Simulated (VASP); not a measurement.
# Gap, carriers and strain in BaC2, part 3 of 10

Wanted: where the band edges of BaC2 lie, how heavy the carriers are and how strain moves the gap. The start is a computed cell from the Materials Project.

VASP 6.6.1, plane waves and PAW; the level of theory is named at each step.

Still holding for the runs below: LASPH is switched on together with spin-orbit coupling, so the change from the scalar run holds both.

So far, least gap on mesh and path (eV): step 3 (bands on a dense mesh, LDA) 1.47; step 5 (bands with spin-orbit coupling, LDA, spin-orbit coupling) 1.46.

**6. Effective masses with spin-orbit coupling**

Level of this step: LDA, spin-orbit coupling; plane waves and PAW (Ba_sv, C) (VASP).

The masses are taken again with the coupling, at the edges of the step before.

File INCAR:

```
SYSTEM = BaC2
PREC = Accurate
ENCUT = 520
EDIFF = 1E-08
NELM = 100
ISMEAR = 0
SIGMA = 0.02
LREAL = .FALSE.
ALGO = Normal
GGA = CA
LNONCOLLINEAR = .TRUE.
MAGMOM = 0 0 0 0 0 0 0 0 0
NBANDS = 30
GGA_COMPAT = .FALSE.
LASPH = .TRUE.
LSORBIT = .TRUE.
LORBIT = 11
LWAVE = .FALSE.
LCHARG = .FALSE.
KPAR = 4
```

File POSCAR:

```
BaC2
1.0
   -2.2035210000      2.2035210000      3.6344930000
    2.2035210000     -2.2035210000      3.6344930000
    2.2035210000      2.2035210000     -3.6344930000
Ba C
1 2
Direct
    0.0000000000      0.0000000000      0.0000000000
    0.5865157192      0.5865157192      0.0000000000
    0.4134842808      0.4134842808      0.0000000000
```

File KPOINTS:

```
Automatic mesh
0
Gamma
10 10 10
0 0 0
```

File KPOINTS_OPT:

```
points round the band edges
26
Reciprocal
  0.5000000000   0.0000000000   0.0000000000 1
  0.5000000000   0.5000000000   0.0000000000 1
  0.5028056101  -0.0028056101  -0.0028056101 1
  0.4971943899   0.0028056101   0.0028056101 1
  0.4971943899   0.0028056101  -0.0028056101 1
  0.5028056101  -0.0028056101   0.0028056101 1
  0.4953724198  -0.0046275802   0.0046275802 1
  0.5046275802   0.0046275802  -0.0046275802 1
  0.5105210378  -0.0105210378  -0.0105210378 1
  0.4894789622   0.0105210378   0.0105210378 1
  0.4894789622   0.0105210378  -0.0105210378 1
  0.5105210378  -0.0105210378   0.0105210378 1
  0.4826465742  -0.0173534258   0.0173534258 1
  0.5173534258   0.0173534258  -0.0173534258 1
  0.5028056101   0.4971943899  -0.0028056101 1
  0.4971943899   0.5028056101   0.0028056101 1
  0.4971943899   0.5028056101  -0.0028056101 1
  0.5028056101   0.4971943899   0.0028056101 1
  0.4953724198   0.4953724198   0.0046275802 1
  0.5046275802   0.5046275802  -0.0046275802 1
  0.5105210378   0.4894789622  -0.0105210378 1
  0.4894789622   0.5105210378   0.0105210378 1
  0.4894789622   0.5105210378  -0.0105210378 1
  0.5105210378   0.4894789622   0.0105210378 1
  0.4826465742   0.4826465742   0.0173534258 1
  0.5173534258   0.5173534258  -0.0173534258 1
```

PAW data sets: Ba_sv and C (LDA family, release 64).

Launch:

```sh
$ mpirun -np 4 vasp_ncl
```

The program printed:

```text
[... set-up lines as in an earlier step ...]
 entering main loop
       N       E                     dE             d eps       ncg     rms          rms(c)
[... 12 cycles as in an earlier step ...]
DAV:  13    -0.219448917382E+02    0.94860E-06   -0.76857E-06  8258   0.201E-02    0.104E-02
DAV:  14    -0.219448908904E+02    0.84771E-06   -0.56428E-06  7978   0.159E-02    0.315E-03
DAV:  15    -0.219448909480E+02   -0.57539E-07   -0.70180E-07  8132   0.458E-03    0.234E-03
DAV:  16    -0.219448909202E+02    0.27816E-07   -0.46596E-08  7900   0.171E-03    0.826E-04
DAV:  17    -0.219448909153E+02    0.49104E-08   -0.16291E-08  7390   0.885E-04
   1 F= -.21944891E+02 E0= -.21944891E+02  d E =-.174444E-24  mag=     0.0000    -0.0000     0.0000
 Start KPOINTS_OPT (optional k-point list driver)
k-point batch [1-26\26]
       N       E                     dE             ncg
DAV:   1    -0.565674426730E+03   -0.14628E+05     1560
DAV:   2    -0.316626540108E+04   -0.26006E+04     2206
DAV:   3    -0.333612332678E+04   -0.16986E+03     1940
DAV:   4    -0.334141518046E+04   -0.52919E+01     2524
DAV:   5    -0.334148075698E+04   -0.65577E-01     2124
DAV:   6    -0.334148235825E+04   -0.16013E-02     2538
DAV:   7    -0.334148237774E+04   -0.19486E-04     2050
DAV:   8    -0.334148237804E+04   -0.30784E-06     2538
DAV:   9    -0.334148237805E+04   -0.47253E-08     1662
```

The job ended after 2.8 min (4 MPI ranks of Intel Xeon Platinum 8259CL at 2.50GHz (Skylake/Cascade Lake), shared host; peak memory 2.8 GiB).

Parts of OUTCAR (step 6):

```text
   NELECT =      18.0000    total number of electrons

 E-fermi :   0.2389

 k-point     1 :       0.0000    0.0000    0.0000
  band No.  band energies     occupation
    ...
     14      -1.6188      1.00000
     15      -0.7856      1.00000
     16      -0.7856      1.00000
     17      -0.7336      1.00000
     18      -0.7336      1.00000
     19       3.2697      0.00000
     20       3.2697      0.00000
     21       3.2959      0.00000
     22       3.2959      0.00000
     23       3.7691      0.00000
    ...

  Total       -1.3856389     -1.3856389     -1.4040111      0.0000000     -0.0000000      0.0000000
  in kB      -31.4501299    -31.4501299    -31.8671263      0.0000000     -0.0000000      0.0000000
  external PRESSURE =     -31.5891287 kB  Pullay stress =       0.0000000 kB

 POSITION                                       TOTAL-FORCE (eV/Angst)
 -----------------------------------------------------------------------------------
      0.00000      0.00000      0.00000         0.000000      0.000000      0.000000
      0.00000      0.00000      4.26337         0.000000      0.000000      0.003243
      0.00000      0.00000      3.00561        -0.000000     -0.000000     -0.003243
 -----------------------------------------------------------------------------------
    total drift:                                0.000000     -0.000000     -0.000000

  FREE ENERGIE OF THE ION-ELECTRON SYSTEM (eV)
  ---------------------------------------------------
  free  energy   TOTEN  =       -21.9448909153 eV

  energy  without entropy=      -21.9448909153  energy(sigma->0) =      -21.94489092

 Spin-Orbit-Coupling matrix elements
 Ion:    1  E_soc:     -0.4034416
 Ion:    2  E_soc:     -0.0000324
 Ion:    3  E_soc:     -0.0000324

 magnetization (x)
# of ion       s       p       d       tot
------------------------------------------
    1       -0.000   0.000   0.000  -0.000
    2        0.000   0.000   0.000   0.000
    3        0.000   0.000   0.000   0.000
--------------------------------------------------
tot          0.000   0.000   0.000   0.000

 magnetization (y)
# of ion       s       p       d       tot
------------------------------------------
    1        0.000  -0.000  -0.000   0.000
    2       -0.000  -0.000   0.000  -0.000
    3       -0.000  -0.000   0.000  -0.000
--------------------------------------------------
tot         -0.000  -0.000  -0.000  -0.000

 magnetization (z)
# of ion       s       p       d       tot
------------------------------------------
    1        0.000  -0.000   0.000  -0.000
    2        0.000   0.000   0.000   0.000
    3        0.000   0.000   0.000   0.000
--------------------------------------------------
tot          0.000  -0.000   0.000  -0.000

[... 8 parts as in an earlier step ...]

[... 9 further parts left out ...]
```

Numbers from this step:

```yaml
scf_cycles: 17
fermi_energy: 0.2389 eV
pressure: -3.159 GPa
least_direct_gap_at_k: 0.4826, 0.4826, 0.01735
```

The spin moment in the PAW sphere vanishes on all atoms.

On-site spin-orbit energy by atom:

```tsv
atom	on-site spin-orbit energy (eV)
Ba1	-0.403
C2	0.000
C3	0.000
```

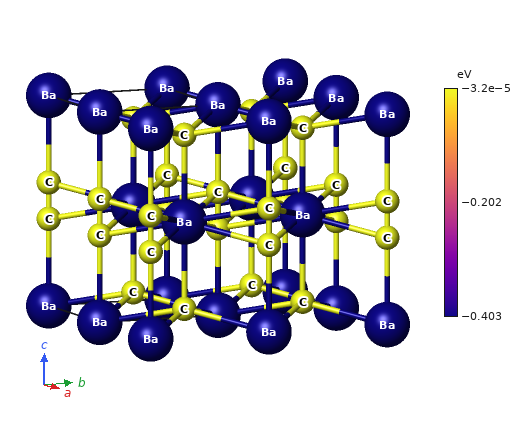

Atoms coloured by on-site spin-orbit energy. 2×2×1 conventional cells are drawn. Some periodic images of atoms are drawn too.

Central differences; holes have negative curvature. Effective masses along the Cartesian axes:

```tsv
edge	band from the gap	direction	step (Å⁻¹)	mass (electron masses)
VBM	-1	x	0.008	-147.8
VBM	-2	x	0.008	-147.8
VBM	-1	y	0.008	-8.759
VBM	-2	y	0.008	-8.759
VBM	-1	z	0.008	-0.4694
VBM	-2	z	0.008	-0.4694
VBM	-1	x	0.03	-136.6
VBM	-2	x	0.03	-136.6
VBM	-1	y	0.03	-8.747
VBM	-2	y	0.03	-8.747
VBM	-1	z	0.03	-0.4709
VBM	-2	z	0.03	-0.4709
CBM	1	x	0.008	0.5808
CBM	2	x	0.008	0.5808
CBM	1	y	0.008	0.5808
CBM	2	y	0.008	0.5808
CBM	1	z	0.008	0.3845
CBM	2	z	0.008	0.3845
CBM	1	x	0.03	0.5812
CBM	2	x	0.03	0.5812
CBM	1	y	0.03	0.5812
CBM	2	y	0.03	0.5812
CBM	1	z	0.03	0.3851
CBM	2	z	0.03	0.3851
```

(Continued in part 4 of 10.)

[Lines on the potential files, build, host, timing and source positions are cut from VASP's logs without a mark.]

[Logs are printed without paths, hosts, clocks, repeated set-up lines and the standing remarks that a program may print on its own settings, such as how far it seeks lower states.]

[Hosts, paths, dates, database ids (printed as entryN), source tags and the programs' standing remarks are cut or masked in the printed files.]

[In band tables of VASP the shares of atoms and orbitals are scaled to a sum of 1 inside the atoms' spheres.]
